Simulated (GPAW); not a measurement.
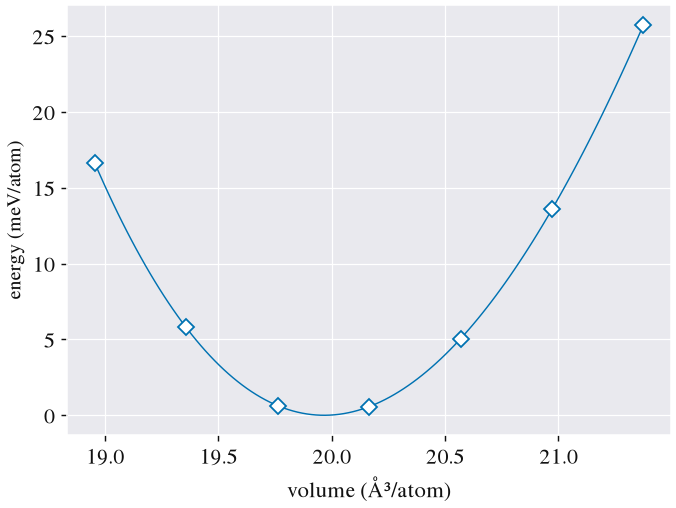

Computed with GPAW 26.7.0: PAW DFT in plane waves, on a grid or in atomic orbitals, no spin polarisation; energies at scaled volumes of the given cell, shape and fractions fixed, counted from the fit's minimum, third-order Birch-Murnaghan fit. Level: PBEsol with D3.

| setting | value |
| --- | --- |
| k mesh | 8×8×8 |
| occupations | Fermi–Dirac |
| smearing width | 0.05 eV |
| potentials | PAW data sets made by gpaw setup for the functional |
| wave cutoff | 600 eV |
| program settings | basis pw |

Cell as given: a = 3.849 Å, b = 3.849 Å, c = 3.849 Å, α = 60.00°, β = 60.00°, γ = 60.00°; 2 atoms.

Caption: Energy against volume for Si, space group Fd-3m (No. 227).

A third-order Birch–Murnaghan fit gives V0 = 19.97 Å³/atom, B0 = 94.4 GPa and B′ = 4.6. The energy is 16.64 meV/atom at volume 18.95 Å³/atom and 25.74 meV/atom at 21.37 Å³/atom; the lowest computed point is at volume 20.16 Å³/atom (0.56 meV/atom).

Timing: the PBEsol+D3 equation of state behind this (2 atoms in its input) took 53 s on one thread of Intel Xeon Platinum 8375C (Ice Lake). The host was shared with other jobs.
